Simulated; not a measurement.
# Neighbours in PbSe, shell by shell

Clausthalite (PbSe), cubic, space group Fm3̄m (No. 225), a = 6.040 Å. This is the relaxed structure, by LDA.

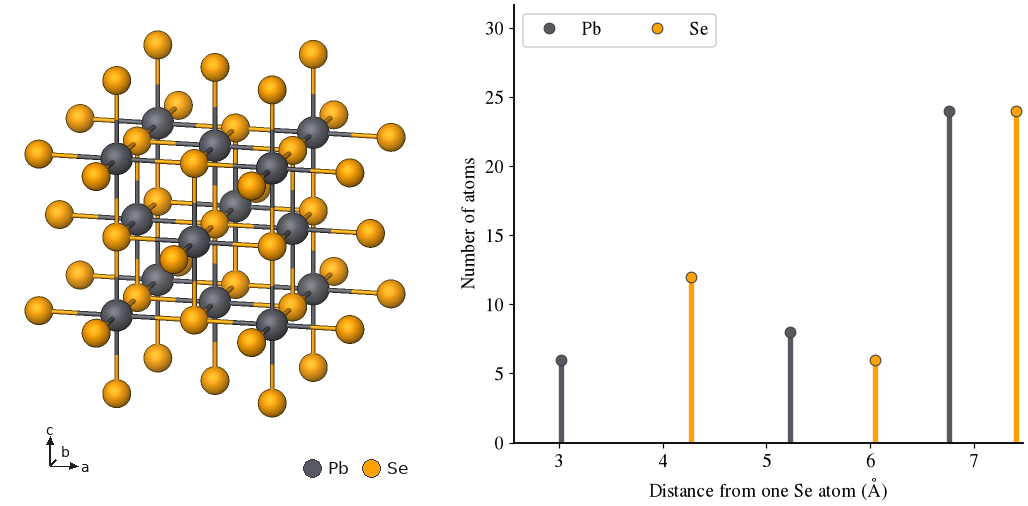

Counting outward from one Se, the atoms come in shells: 6 Pb at 3.02 Å, 12 Se at 4.27 Å, 8 Pb at 5.23 Å and 6 Se at 6.04 Å. These are the distances at which a pair distribution function of the crystal peaks. The nearest other Se atoms lie 4.27 Å away, 1.41 times as far as the first shell.

| distance (Å) | element | atoms |
| --- | --- | --- |
| 3.020 | Pb | 6 |
| 4.271 | Se | 12 |
| 5.231 | Pb | 8 |
| 6.040 | Se | 6 |
| 6.753 | Pb | 24 |
| 7.398 | Se | 24 |

Run time: 2.9 s on 4 threads of Arm Neoverse V1, shared host (cell relaxation, LDA, PbSe, 2 atoms, k-mesh 8×8×8, cutoff 420 eV).
